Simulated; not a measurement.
## CdO (Monteponite, Fm-3m): phonons up a ladder of methods

Which level is worth its cost for the vibrations of CdO (Monteponite, Fm-3m)?

Main program and level: unnamed code; DFT PBEsol, scalar-relativistic, plane waves, PAW; PAW set soft_1, in the first sound run; inputs show where later runs differ.

**Measured values to reproduce.**

For CdO, rocksalt (literature value from the 1960s), “Correlations of charge neutrality level with electronic structure and p-d hybridization” (2017, pmc:5244377) quotes earlier work: infrared mode (zone-centre TO) 262 cm⁻¹ [Literature value from 1960s infrared work, described only as suggested; sample details …].

Most raw output is cut from this account.

**1. Set-up**

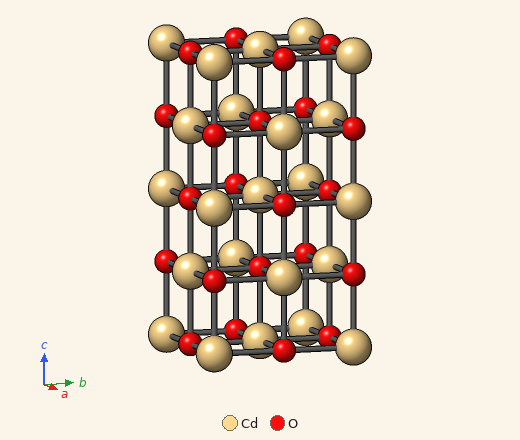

The cell as given, slightly off an axis (cadmium orange, oxygen red). 1×1×2 cells are drawn. This picture shows the conventional cell, with its axes. Some periodic images of atoms are drawn too.

**2. Relaxation**

The cell and atoms are relaxed, since residual forces and stress would shift the frequencies.

File input.yaml:

```yaml
crystal:
  lattice:
    - [0.0, 2.3495, 2.3495]
    - [2.3495, 0.0, 2.3495]
    - [2.3495, 2.3495, 0.0]
  atoms:
    - { symbol: Cd, position: [0.0, 0.0, 0.0] }
    - { symbol: O, position: [0.5, 0.5, 0.5] }
kpoints:
  mp_grid: { grid: [16, 16, 16] }
hamiltonian:
  xc: pbesol
  pseudopotentials: { kind: paw, paw: { folder: soft_1 }, xc_functional: pbe }
scf:
  occupations: { method: gaussian, width: 0.1 }
output:
  forces: true
  stress: true
  eigenvalues: true
  write_density: true
  write_potential: true
  elf: true
  volumetric_format: npy
relax:
  adjacent_minimum: "off"
  f_tol: 0.005
  max_steps: 80
  cell: { stress_tol: 0.05 }
```

The run is started by

```sh
dft run input.yaml --threads 4 --pin off --max-ram 16384MiB --backend cpu --events-out ev --progress --plain --runs-dir out
```

The job ended after 4.4 s (4 threads of Arm Neoverse V1, shared host; peak memory 0.42 GiB).

The steps of the relaxation:

| step | energy less that of the first step (eV) | largest force component (eV/Å) | pressure (GPa) | volume (Å³) |
| --- | --- | --- | --- | --- |
| 1 | 0.0000 | 0.0000 | -0.74 | 25.94 |
| 2 | -0.0006 | 0.0000 | 0.16 | 25.78 |
| 3 | -0.0006 | 0.0000 | 0.00 | 25.81 |
| 4* | -0.0003 | 0.0000 | -0.02 | 25.81 |

Relaxation steps marked * repeat the geometry before them on a plane-wave basis chosen anew for their cell, so energy and pressure can jump there.

Forces are held to the 48 operations that the run works with; a distortion that breaks them can't arise in this run.

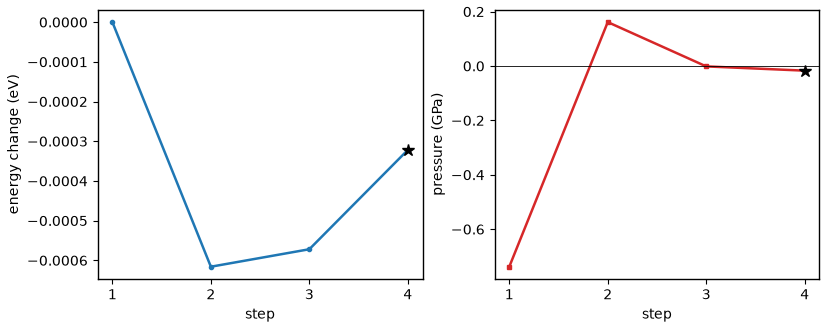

Energy and pressure along the relaxation. Stars mark steps on a basis chosen anew.

| conventional cell, symmetrised | before | after | change |
| --- | --- | --- | --- |
| a (Å) | 4.699 | 4.691 | -0.2 % |
| b (Å) | 4.699 | 4.691 | -0.2 % |
| c (Å) | 4.699 | 4.691 | -0.2 % |
| volume (Å³/atom) | 12.97 | 12.90 | -0.5 % |

Final coordinates:

```xyz
2
Lattice="0.0000 2.3456 2.3456 2.3456 0.0000 2.3456 2.3456 2.3456 0.0000" Properties=species:S:1:pos:R:3 pbc="T T T"
Cd    0.0000    0.0000    0.0000
O     2.3456    2.3456    2.3456
```

Numbers from this step:

```
pressure          : -0.01707 GPa
volume per atom   : 12.90 Å³
gap on the k-mesh : 0 eV
```

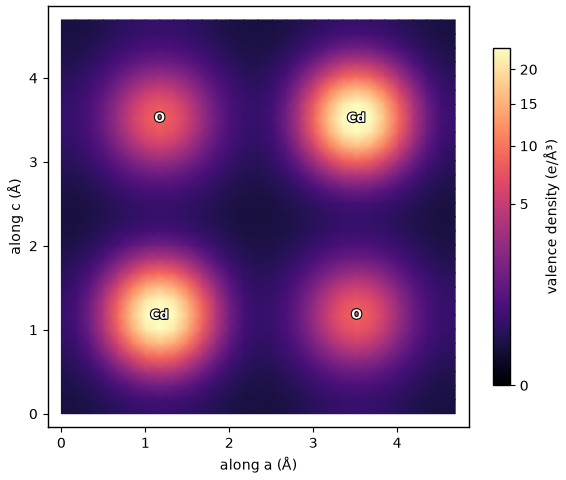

Valence density in the ac plane of the conventional cell at fractional y = 0.000, with atoms of Cd and O within 0.2 Å of it. It is the smooth field of the valence electrons, not physical close to the nuclei. The map starts off the cell's origin, so that atoms lie inside it. The colour scale is stretched toward low values.

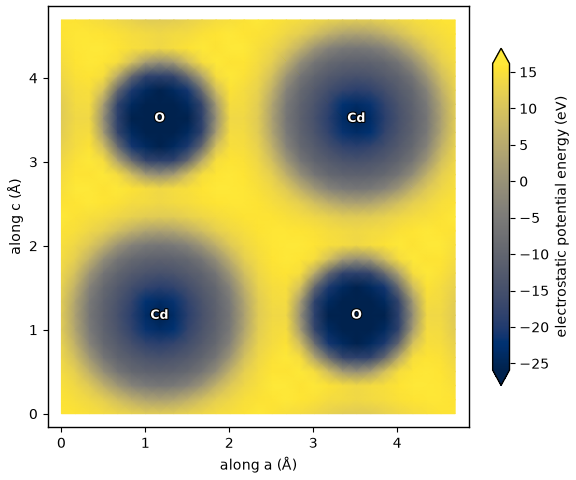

Electrostatic potential energy in the ac plane of the conventional cell at fractional y = 0.000, with atoms of Cd and O within 0.2 Å of it. With pseudopotentials it is smooth inside the atoms' cores, unlike the true potential. The map starts off the cell's origin, so that atoms lie inside it.

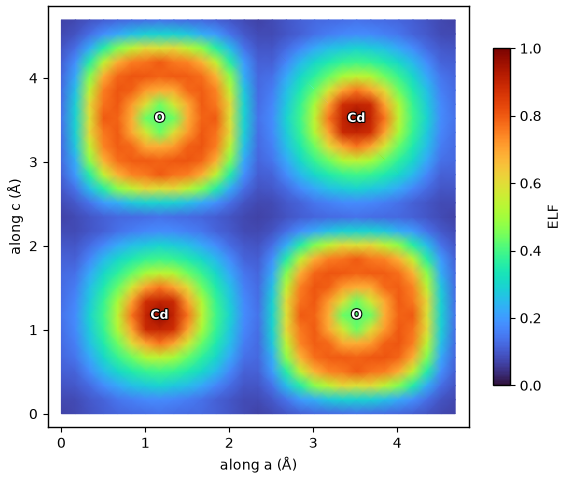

ELF in the ac plane of the conventional cell at fractional y = 0.000, with atoms of Cd and O within 0.2 Å of it. It is the smooth field of the valence electrons, not physical close to the nuclei. The map starts off the cell's origin, so that atoms lie inside it.

In this step the volume went from 12.97 to 12.90 Å³/atom.

**3. Tight relaxation**

Phonons need a cell at rest on their own settings, so the relaxation is repeated with tight tolerances on forces and stress, using the mesh and the filling of the phonon run that follows.

input.yaml, the sections that differ from step 2:

```yaml
crystal:
  lattice:
    - [0.0, 2.3455606363, 2.3455606363]
    - [2.3455606363, 0.0, 2.3455606363]
    - [2.3455606363, 2.3455606363, 0.0]
  atoms:
    - { symbol: Cd, position: [0.0, 0.0, 0.0] }
    - { symbol: O, position: [0.5, 0.5, 0.5] }
scf:
  occupations: { method: methfessel_paxton, width: 0.2 }
output:
  forces: true
  stress: true
  eigenvalues: true
relax:
  adjacent_minimum: "off"
  f_tol: 0.001
  max_steps: 60
  cell: { stress_tol: 0.01 }
# kpoints, hamiltonian: as in step 2
```

It took 2.9 s on 4 threads; peak memory 0.41 GiB.

Little changed from the start: no atom moved by 0.005 Å and no cell edge by 0.1 %.

Numbers from this step:

```yaml
pressure: 0.008148 GPa
```

The forces vanish by symmetry and the pressure is 0.008 GPa, within the tolerances set. The cell now holds 12.90 Å³/atom.

**4. Phonons at this level, level PBEsol, PAW; PAW set soft 1**

Phonons at the base level, against which the other rungs are read.

input.yaml, the sections that differ from step 3:

```yaml
crystal:
  lattice:
    - [0.0, 2.3452758414, 2.3452758414]
    - [2.3452758414, 0.0, 2.3452758414]
    - [2.3452758414, 2.3452758414, 0.0]
  atoms:
    - { symbol: Cd, position: [0.0, 0.0, 0.0] }
    - { symbol: O, position: [0.5, 0.5, 0.5] }
output:
  eigenvalues: true
phonons:
  method: dfpt
# kpoints, hamiltonian, scf: as in step 3
# relax: removed
```

Wall time 12 s (4 threads); peak memory 0.72 GiB.

This step gave:

| Quantity | Value |
| --- | --- |
| sum-rule residual before enforcement | 5.89e-5 eV/Å² |
| point group | m-3m |
| highest optical mode at the zone centre (no LO-TO term) | 253.6 cm⁻¹ |
| lowest optical zone-centre mode | 253.6 cm⁻¹ |

Patterns of degenerate modes are one choice out of their space. The modes at Γ (shares of kinetic energy by element, %):

| mode | frequency (cm⁻¹) | symmetry | Cd % | O % |
| --- | --- | --- | --- | --- |
| 1 | 0.0 | acoustic | 88 | 12 |
| 2 | 0.0 | acoustic | 88 | 12 |
| 3 | 0.0 | acoustic | 88 | 12 |
| 4 | 253.6 | T1u | 12 | 88 |
| 5 | 253.6 | T1u | 12 | 88 |
| 6 | 253.6 | T1u | 12 | 88 |

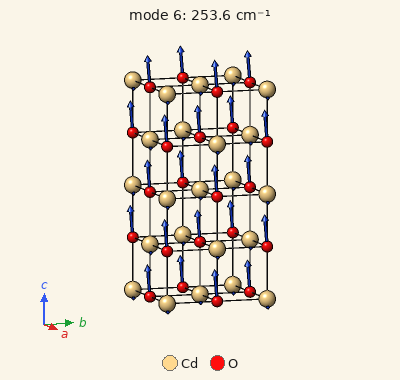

Displacement patterns of mode 6 at Γ; arrows are exaggerated. 1×1×2 conventional cells are drawn. Some periodic images of atoms are drawn too.

Acoustic zeros apart, the lowest mode solved is real, 254 cm⁻¹.

**5. Relaxation at the next level, level LDA, PAW; PAW set soft 1**

LDA is the simplest rung. It overbinds, so a smaller cell is to be expected. The cell is relaxed at this level first, starting from the base cell; the level goes from PBEsol, PAW; PAW set soft_1 to LDA, PAW; PAW set soft_1.

This step: DFT LDA, scalar-relativistic, plane waves, PAW; PAW set soft_1.

input.yaml, the sections that differ from step 4:

```yaml
hamiltonian:
  xc: lda
  pseudopotentials: { kind: paw, paw: { folder: soft_1 }, xc_functional: pbe }
output:
  forces: true
  stress: true
  eigenvalues: true
relax:
  adjacent_minimum: "off"
  f_tol: 0.001
  max_steps: 60
  cell: { stress_tol: 0.01 }
# crystal, kpoints, scf: as in step 4
# phonons: removed
```

The job ended after 6.4 s (4 threads; peak memory 0.41 GiB).

The steps of the relaxation:

| step | energy less that of the first step (eV) | largest force component (eV/Å) | pressure (GPa) | volume (Å³) |
| --- | --- | --- | --- | --- |
| 1 | 0.0000 | 0.0000 | -5.35 | 25.80 |
| 2 | -0.0174 | 0.0000 | 1.47 | 24.69 |
| 3 | -0.0178 | 0.0000 | -0.09 | 24.92 |
| 4 | -0.0178 | 0.0000 | 0.00 | 24.91 |
| 5* | -0.0157 | 0.0000 | -0.13 | 24.91 |
| 6 | -0.0157 | 0.0000 | 0.00 | 24.89 |
| 7* | -0.0157 | 0.0000 | 0.00 | 24.89 |

Relaxation steps marked * repeat the geometry before them on a plane-wave basis chosen anew for their cell, so energy and pressure can jump there.

The run keeps the 48 symmetry operations that it works with, so distortions that break them were not tested.

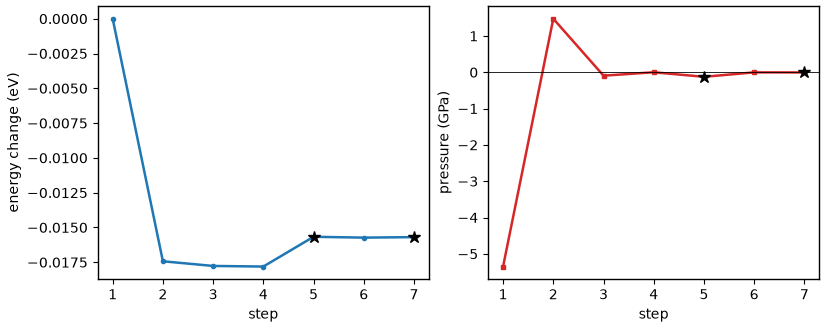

Energy and pressure along the relaxation. Stars mark steps on a basis chosen anew.

| conventional cell, symmetrised | before | after | change |
| --- | --- | --- | --- |
| a (Å) | 4.691 | 4.635 | -1.2 % |
| b (Å) | 4.691 | 4.635 | -1.2 % |
| c (Å) | 4.691 | 4.635 | -1.2 % |
| volume (Å³/atom) | 12.90 | 12.45 | -3.5 % |

Final coordinates:

```xyz
2
Lattice="0.0000 2.3174 2.3174 2.3174 0.0000 2.3174 2.3174 2.3174 0.0000" Properties=species:S:1:pos:R:3 pbc="T T T"
Cd    0.0000    0.0000    0.0000
O     2.3174    2.3174    2.3174
```

This step gave:

* pressure: -0.004363 GPa
* volume per atom: 12.45 Å³

The volume is 12.45 Å³/atom, -3.5 % against the base level.

The cell shrank by 3.5 % in volume.

**6. Phonons at this level, level LDA, PAW; PAW set soft 1**

Phonons at this level's own cell.

input.yaml, the sections that differ from step 5:

```yaml
crystal:
  lattice:
    - [0.0, 2.3174066727, 2.3174066727]
    - [2.3174066727, 0.0, 2.3174066727]
    - [2.3174066727, 2.3174066727, 0.0]
  atoms:
    - { symbol: Cd, position: [0.0, 0.0, 0.0] }
    - { symbol: O, position: [0.5, 0.5, 0.5] }
output:
  eigenvalues: true
phonons:
  method: dfpt
# kpoints, hamiltonian, scf: as in step 5
# relax: removed
```

The job ended after 11 s (4 threads; peak memory 0.7 GiB; 40 s of CPU time).

Patterns of degenerate modes are one choice out of their space. The modes at Γ (shares of kinetic energy by element, %):

| mode | frequency (cm⁻¹) | symmetry | Cd % | O % |
| --- | --- | --- | --- | --- |
| 1 | 0.0 | acoustic | 88 | 12 |
| 2 | 0.0 | acoustic | 88 | 12 |
| 3 | 0.0 | acoustic | 88 | 12 |
| 4 | 267.9 | T1u | 12 | 88 |
| 5 | 267.9 | T1u | 12 | 88 |
| 6 | 267.9 | T1u | 12 | 88 |

The highest optical mode at the zone centre (no LO-TO term) is 267.9 cm⁻¹, +14.3 cm⁻¹ against the base run, at a volume -3.5 % from the base.

**7. Relaxation at the next level, level PBE, PAW; PAW set soft 1**

PBE is the common GGA; it tends to give cells a little large. The cell is relaxed at this level first, starting from the base cell; the level goes from PBEsol, PAW; PAW set soft_1 to PBE, PAW; PAW set soft_1.

This step: DFT PBE, scalar-relativistic, plane waves, PAW; PAW set soft_1.

File input.yaml:

```yaml
crystal:
  lattice:
    - [0.0, 2.3452758414, 2.3452758414]
    - [2.3452758414, 0.0, 2.3452758414]
    - [2.3452758414, 2.3452758414, 0.0]
  atoms:
    - { symbol: Cd, position: [0.0, 0.0, 0.0] }
    - { symbol: O, position: [0.5, 0.5, 0.5] }
kpoints:
  mp_grid: { grid: [16, 16, 16] }
hamiltonian:
  xc: pbe
  pseudopotentials: { kind: paw, paw: { folder: soft_1 } }
scf:
  occupations: { method: methfessel_paxton, width: 0.2 }
output:
  forces: true
  stress: true
  eigenvalues: true
  write_density: true
  write_potential: true
  elf: true
  volumetric_format: npy
relax:
  adjacent_minimum: "off"
  f_tol: 0.001
  max_steps: 60
  cell: { stress_tol: 0.01 }
```

The job ended after 6.9 s (4 threads; peak memory 0.42 GiB).

Step by step:

| step | energy less that of the first step (eV) | largest force component (eV/Å) | pressure (GPa) | volume (Å³) |
| --- | --- | --- | --- | --- |
| 1 | 0.0000 | 0.0000 | 6.96 | 25.80 |
| 2 | -0.0226 | 0.0000 | -1.06 | 27.29 |
| 3 | -0.0237 | 0.0000 | -0.09 | 27.08 |
| 4 | -0.0237 | 0.0000 | 0.00 | 27.06 |
| 5* | -0.0269 | 0.0000 | 0.17 | 27.06 |
| 6 | -0.0269 | 0.0000 | 0.00 | 27.10 |
| 7* | -0.0269 | 0.0000 | 0.01 | 27.10 |

Relaxation steps marked * repeat the geometry before them on a plane-wave basis chosen anew for their cell, so energy and pressure can jump there.

The run keeps the 48 symmetry operations that it works with, so distortions that break them were not tested.

| conventional cell, symmetrised | before | after | change |
| --- | --- | --- | --- |
| a (Å) | 4.691 | 4.768 | +1.7 % |
| b (Å) | 4.691 | 4.768 | +1.7 % |
| c (Å) | 4.691 | 4.768 | +1.7 % |
| volume (Å³/atom) | 12.90 | 13.55 | +5.0 % |

The relaxed structure:

```cif
data_structure
_symmetry_space_group_name_H-M 'P 1'
_symmetry_Int_Tables_number 1
_cell_length_a 3.3715
_cell_length_b 3.3715
_cell_length_c 3.3715
_cell_angle_alpha 60.000
_cell_angle_beta 60.000
_cell_angle_gamma 60.000
_cell_volume 27.10
loop_
_atom_site_label
_atom_site_type_symbol
_atom_site_fract_x
_atom_site_fract_y
_atom_site_fract_z
_atom_site_occupancy
Cd1 Cd 0.00000 0.00000 0.00000 1
O2 O 0.50000 0.50000 0.50000 1
```

The volume is 13.55 Å³/atom, +5.0 % against the base level.

The cell grew by 5.0 % in volume.

**8. Phonons at this level, level PBE, PAW; PAW set soft 1**

input.yaml, the sections that differ from step 7:

```yaml
crystal:
  lattice:
    - [0.0, 2.3839984703, 2.3839984703]
    - [2.3839984703, 0.0, 2.3839984703]
    - [2.3839984703, 2.3839984703, 0.0]
  atoms:
    - { symbol: Cd, position: [0.0, 0.0, 0.0] }
    - { symbol: O, position: [0.5, 0.5, 0.5] }
output:
  eigenvalues: true
phonons:
  method: dfpt
# kpoints, hamiltonian, scf: as in step 7
# relax: removed
```

The job ended after 12 s (4 threads; peak memory 0.72 GiB).

The highest optical mode at the zone centre (no LO-TO term) is 228.0 cm⁻¹, -25.6 cm⁻¹ against the base run, at a volume +5.0 % from the base.

**9. Relaxation at the next level, level PBE+D3(BJ), PAW; PAW set soft 1, dispersion d3bj**

PBE is the common GGA; it tends to give cells a little large. A dispersion correction is added, which pulls weakly bound parts together and so changes the cell and the soft modes. The cell is relaxed at this level first, starting from the base cell; the level goes from PBEsol, PAW; PAW set soft_1 to PBE+D3(BJ), PAW; PAW set soft_1. More than one thing changes, so a shift can't be laid on one alone.

This step: DFT PBE+D3(BJ), scalar-relativistic, plane waves, PAW; PAW set soft_1.

File input.yaml:

```yaml
crystal:
  lattice:
    - [0.0, 2.3452758414, 2.3452758414]
    - [2.3452758414, 0.0, 2.3452758414]
    - [2.3452758414, 2.3452758414, 0.0]
  atoms:
    - { symbol: Cd, position: [0.0, 0.0, 0.0] }
    - { symbol: O, position: [0.5, 0.5, 0.5] }
kpoints:
  mp_grid: { grid: [16, 16, 16] }
hamiltonian:
  xc: pbe
  dispersion: d3bj
  pseudopotentials: { kind: paw, paw: { folder: soft_1 } }
scf:
  occupations: { method: methfessel_paxton, width: 0.2 }
output:
  forces: true
  stress: true
  eigenvalues: true
relax:
  adjacent_minimum: "off"
  f_tol: 0.001
  max_steps: 60
  cell: { stress_tol: 0.01 }
```

Elapsed: 6.5 s, on 4 threads; peak memory 0.41 GiB; 24 s of CPU time.

[end of part 1 of 2]

[Logs are printed without paths, hosts, clocks, repeated set-up lines and the standing remarks that a program may print on its own settings, such as how far it seeks lower states.]

[Hosts, paths, dates, database ids (printed as entryN), source tags and the programs' standing remarks are cut or masked in the printed files.]
